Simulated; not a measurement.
# SiO2: single-point calculation

System: SiO2 (12 atoms in the cell).
Method: DFT LDA, scalar-relativistic, plane waves, PAW, no spin polarisation.

The structure derives from a Materials Project entry.

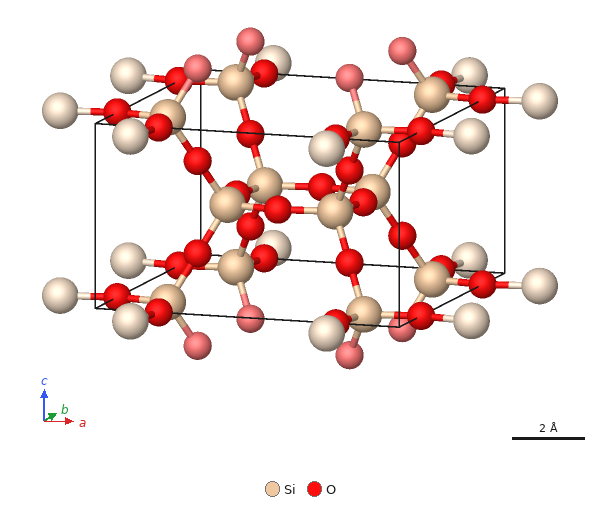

Fig. 1: The input geometry (ball-and-stick view of the cell 2 times as large as that of the calculation, set on its symmetry axes, seen slightly off an axis; neighbours outside the cell are drawn fainter). An atom can appear more than once, as a periodic image. Near neighbours in the periodic cell (some may lie outside the picture): Si has 4 O at 1.60 to 1.61 Å; O has 2 Si at 1.60 to 1.61 Å.

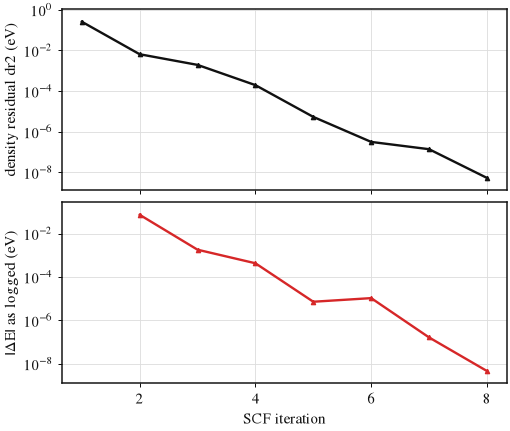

Fig. 2: Convergence of the self-consistent field: density residual dr2 and size of the energy change against the SCF iteration. The residual falls at every step.

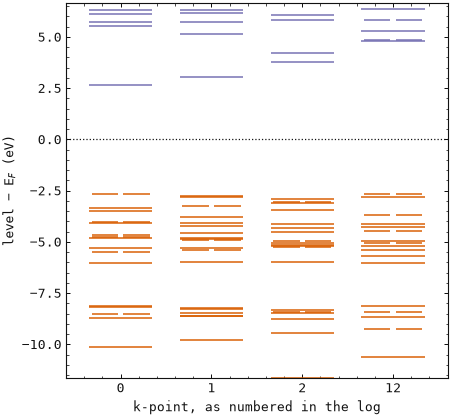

Fig. 3: Kohn–Sham levels near the Fermi level (dotted) at the few k-points that the log prints; levels within 0.02 eV of each other stand side by side. Among these points the highest filled and lowest empty levels are 5.33 eV apart, which is the gap on the mesh.

The input that produced these results follows, with the program's output.

The input
```yaml
crystal:
  lattice:
    - [-4.47204052, 4.47204052, 2.61177035]
    - [4.47204052, -4.47204052, 2.61177035]
    - [4.47204052, 4.47204052, -2.61177035]
  atoms:
    - { symbol: Si, position: [0.17688858, 0.17688858, 0.35377716] }
    - { symbol: Si, position: [0.82311142, 0.17688858, 0.0] }
    - { symbol: Si, position: [0.17688858, 0.82311142, 0.0] }
    - { symbol: Si, position: [0.82311142, 0.82311142, 0.64622284] }
    - { symbol: O, position: [0.5, 0.5, 0.5] }
    - { symbol: O, position: [0.0, 0.5, 0.0] }
    - { symbol: O, position: [0.5, 0.0, 0.0] }
    - { symbol: O, position: [0.0, 0.0, 0.5] }
    - { symbol: O, position: [0.0, 0.20854866, 0.20854866] }
    - { symbol: O, position: [0.79145134, 0.0, 0.79145134] }
    - { symbol: O, position: [0.20854866, 0.0, 0.20854866] }
    - { symbol: O, position: [0.0, 0.79145134, 0.79145134] }
basis:
  ecutwfc: 420
kpoints:
  mp_grid: { grid: [4, 4, 4] }
hamiltonian:
  xc: lda
scf:
  occupations: { method: gaussian, width: 0.1 }
output:
  forces: true
  stress: true
  eigenvalues: true
```

Launch command:
```bash
dft run input.yaml --threads 4 --pin off --max-ram 12288MiB --backend cpu --events-out ev --progress --plain --runs-dir out
```

What the program printed
```
Engine: dft, x86_64-unknown-linux-gnu
Pseudopotentials: kind: paw
Pseudopotential: Si, paw, valence charge 4, recommended cutoff 420 eV (normal), Si.paw
Pseudopotential: O, paw, valence charge 6, recommended cutoff 420 eV (normal), O.paw
Functional definition: SPW92
  exchange = slater_x
  correlation = pw_c
Crystal: 12 atoms, lattice volume = 208.933 Å³
Basis set: ecut = 420 eV, 4053 PW (Γ)
Bands: 44, of which v1, the nominal top of the filled ones, is band 32 counted from 1 (31 counted from 0)
Symmetry: 16 space group operations
Space group: I4/mmm (ITA 139), of the structure as read, at distance tolerance 5.9e-5 Å
k-points: 13 of 64
Non-local potential: Si, projectors of the file, l = 0: 2, l = 1: 2, l = 2: 2
Non-local potential: O, projectors of the file, l = 0: 2, l = 1: 2, l = 2: 1
PAW form: soft (Blöchl's): semilocal exchange-correlation on the pseudo side does not see the compensation charge
PAW frozen core: Si, regenerated for the run's functional, and the local potential with it (the file was generated under x = pbe(κ = 0.804, μ = 0.2195149727645171), c = pbe(β = 0.06672455060314922))
PAW frozen core: O, regenerated for the run's functional, and the local potential with it (the file was generated under x = pbe(κ = 0.804, μ = 0.2195149727645171), c = pbe(β = 0.06672455060314922))
PAW one-centre angular grid: Si, 110 points (default); XC on 64 Gauss nodes
PAW one-centre angular grid: O, 110 points (default); XC on 64 Gauss nodes
Initial density: superposition of atomic densities (neutral atoms: chi_scale 0, normalization atom), corrected by the library's trained network
Initial wavefunctions: pseudopotential atomic-orbital guess
Functional: x = slater, c = lda
SCF iter   1: F=—  HF=-6890.639982 eV  |F-HF|=—  |Δ(HF+E_count)|=         —  Δρ=1.18e-2  dr2=2.60e-1  ethr=1.77e-3  ⟨swp⟩=7.8  Hψ=3117  notcnv=0  defer=4
preconditioner: auto → Resta (q_TF=auto, 2.240 Å⁻¹)  ε∞=2.6  [insulator: Δε(μ)=5.130 eV  Ē_g=16.122 eV  σ=0.100 eV  W_gap=1.00  n_scr=44 (ndim 8)  ℏωp=20.6 eV  f_vac=0.343  D(μ)=0.00/eV (n_scr^D=0)  ε∞_Penn≈2.6]
SCF iter   2: F=—  HF=-6890.567017 eV  |F-HF|=—  |Δ(HF+E_count)|=   7.30e-2  Δρ=3.21e-3  dr2=6.52e-3  ethr=4.06e-4  ⟨swp⟩=2.0  Hψ=1066  notcnv=0  defer=74
SCF iter   3: F=—  HF=-6890.565222 eV  |F-HF|=—  |Δ(HF+E_count)|=   1.80e-3  Δρ=1.34e-3  dr2=1.95e-3  ethr=1.02e-5  ⟨swp⟩=2.1  Hψ=787  notcnv=0  defer=35
automatic band count: iteration 3 solves 41 bands in place of 44: the levels show a gap, and the empty bands left out lie too high to hold charge; the band table lists the bands solved (type scf.n_extra_bands for more)
SCF iter   4: F=—  HF=-6890.564795 eV  |F-HF|=—  |Δ(HF+E_count)|=   4.27e-4  Δρ=3.81e-4  dr2=1.97e-4  ethr=3.05e-6  ⟨swp⟩=1.2  Hψ=501  notcnv=0  defer=35
SCF iter   5: F=—  HF=-6890.564787 eV  |F-HF|=—  |Δ(HF+E_count)|=   7.22e-6  Δρ=5.03e-5  dr2=5.39e-6  ethr=3.08e-7  ⟨swp⟩=2.0  Hψ=792  notcnv=0  defer=35
SCF iter   6: F=—  HF=-6890.564798 eV  |F-HF|=—  |Δ(HF+E_count)|=   1.06e-5  Δρ=1.41e-5  dr2=3.17e-7  ethr=8.42e-9  ⟨swp⟩=2.8  Hψ=945  notcnv=0  defer=35
SCF iter   7: F=—  HF=-6890.564798 eV  |F-HF|=—  |Δ(HF+E_count)|=   1.64e-7  Δρ=9.47e-6  dr2=1.39e-7  ethr=1.56e-10  ⟨swp⟩=11.2  Hψ=2744  notcnv=0
SCF iter   8: F=-6890.564798 eV  HF=-6890.564798 eV  |F-HF|=8.10e-9  |Δ(HF+E_count)|=   4.67e-9  Δρ=1.59e-6  dr2=5.38e-9  ethr=1.56e-10  ⟨swp⟩=4.2  Hψ=1803  notcnv=0
SCF 1 converged in 8 iterations: F = -6890.564798 eV  dr2 = 5.38e-9
  greatest PAW one-centre occupation: 0.855 electrons in one spin orbital (limit 2), on the O atom at site 11 (counted from 0), in its partial waves of l = 0
SCF converged after 8 iterations
Free energy (F): -6890.564798 eV
Harris-Foulkes:  -6890.564798 eV  (|F-HF|=8.10e-9)
Internal energy: -6890.564798 eV  (E = F + TS)
E sigma→0 (E₀):  -6890.564798 eV
Fermi energy:    2.319988 eV
--- Per-component energies (eV) ---
  E_band       = -470.341039
  E_kinetic    = 1602.754433
  E_local      = -5497.298420  (includes V_loc(G=0)·N_el)
  E_nonlocal   = 501.796997
  E_hartree    = 2089.833822
  E_xc         = -801.587072
  E_vxc        = -937.936264  (∫ρ·V_xc dr)
  E_paw        = -3133.371156  (= ΣΔE_a)
  E_vpaw       = -319.347205  (= ΣTr[D̂ρ^β])
  E_aug_tail   = 0.021410  (compensation charges beyond the density's cutoff)
  E_ewald      = -1653.827506
  E_core_change = 1.112695  (= ΣΔE_core)
  E_smearing   = -0.000000  (= −TS)
  E_closure    = -0.000000  (closes the sum)
  Σ components = -6890.564798   (vs F -6890.564798, Δ=0.00e0)
--- Forces (eV/Å), atoms counted from 1 ---
  atom   1  Si    -0.03472828    -0.03472828     0.00000000
  atom   2  Si    -0.03472828     0.03472828     0.00000000
  atom   3  Si     0.03472828    -0.03472828     0.00000000
  atom   4  Si     0.03472828     0.03472828     0.00000000
  atom   5  O      0.00000000     0.00000000    -0.00000000
  atom   6  O      0.00000000    -0.00000000     0.00000000
  atom   7  O      0.00000000    -0.00000000     0.00000000
  atom   8  O      0.00000000     0.00000000     0.00000000
  atom   9  O     -0.03113544    -0.00000000     0.00000000
  atom  10  O     -0.00000000     0.03113544     0.00000000
  atom  11  O     -0.00000000    -0.03113544     0.00000000
  atom  12  O      0.03113544     0.00000000     0.00000000
  max |Σ_I F_I| component: 6.94e-18 eV/Å
--- Stress (GPa, compression-positive) ---
       -1.360523       0.000000       0.000000
        0.000000      -1.360523       0.000000
        0.000000      -0.000000      -1.129070
  P = ⅓ Tr σ = -1.2834 GPa (-12.834 kbar)
--- Band table (eV; the first three rows and the last of 13) ---
  k-point 0: bands = ["-19.5789", "-18.6952", "-18.1254", "-18.1254", "-17.5047", "-17.4707", "-17.4707", "-17.4475", "-9.3673", "-9.3673", "-7.7917", "-6.3848", "-6.1990", "-6.1990", "-5.8574", "-5.8128", "-3.7070", "-3.1557", "-3.1557", "-2.9890", "-2.4826", "-2.4291", "-2.4291", "-2.3297", "-2.3297", "-1.7679", "-1.7232", "-1.7232", "-1.1755", "-1.0231", "-0.3594", "-0.3504", "4.9833", "7.8738", "8.0625", "8.4401", "8.6528", "9.0319", "9.0319", "9.7341", "9.7341"]
  k-point 1: bands = ["-19.5001", "-18.9040", "-18.1209", "-17.9987", "-17.4868", "-17.4708", "-17.4708", "-17.4537", "-9.5565", "-9.3486", "-7.4825", "-6.3127", "-6.2916", "-6.1685", "-5.9397", "-5.8872", "-3.6877", "-3.0729", "-3.0672", "-2.9578", "-2.5944", "-2.5845", "-2.5312", "-2.5066", "-2.2443", "-1.9025", "-1.7706", "-1.4793", "-0.9138", "-0.9111", "-0.5106", "-0.4362", "5.3455", "7.4433", "8.0645", "8.4990", "8.6183", "9.1041", "9.2231", "9.3717", "9.5563"]
  k-point 2: bands = ["-19.3452", "-19.1499", "-18.1164", "-17.9148", "-17.4709", "-17.4708", "-17.4649", "-17.4599", "-9.7088", "-9.3297", "-7.1534", "-6.4392", "-6.1459", "-6.1161", "-6.1061", "-5.9927", "-3.6521", "-2.9279", "-2.9091", "-2.9031", "-2.8343", "-2.7219", "-2.6474", "-2.6472", "-2.1982", "-1.9910", "-1.8195", "-1.1097", "-0.8044", "-0.7284", "-0.7215", "-0.5884", "6.1013", "6.5118", "8.1604", "8.3671", "9.0474", "9.1150", "9.2695", "9.4140", "9.4213"]
  k-point 12: bands = ["-19.1474", "-19.1474", "-18.7239", "-17.4833", "-17.4730", "-17.4586", "-17.4569", "-17.4569", "-10.4396", "-8.2846", "-6.9351", "-6.9351", "-6.3282", "-6.1223", "-6.1223", "-5.8144", "-3.7112", "-3.3840", "-3.0672", "-2.9027", "-2.7324", "-2.7324", "-2.6419", "-2.1533", "-2.1533", "-1.9334", "-1.7951", "-1.3726", "-1.3726", "-0.5120", "-0.3448", "-0.3448", "7.1053", "7.1780", "7.1780", "7.6147", "8.1461", "8.1461", "8.6771", "9.3179", "9.3179"]
```

Key numbers

```json
{"quantity": "outcome", "value": "converged"}
{"quantity": "space group (tolerance 0.01 Å)", "value": "I4/mmm (139)"}
{"quantity": "electrons treated", "value": "64"}
{"quantity": "free energy", "value": "−6890.5648 eV"}
{"quantity": "Fermi energy", "value": "2.320 eV"}
{"quantity": "gap on the k-point mesh", "value": "5.33 eV"}
{"quantity": "pressure", "value": "−1.28 GPa"}
{"quantity": "largest force (length of the vector)", "value": "0.049 eV/Å"}
{"quantity": "hardware", "value": "4 threads of Intel Xeon (Sapphire Rapids), 192 GiB of memory available, shared host"}
{"quantity": "wall time", "value": "2.9 s (CPU time 9.3 s)"}
{"quantity": "peak memory", "value": "0.59 GiB"}
```
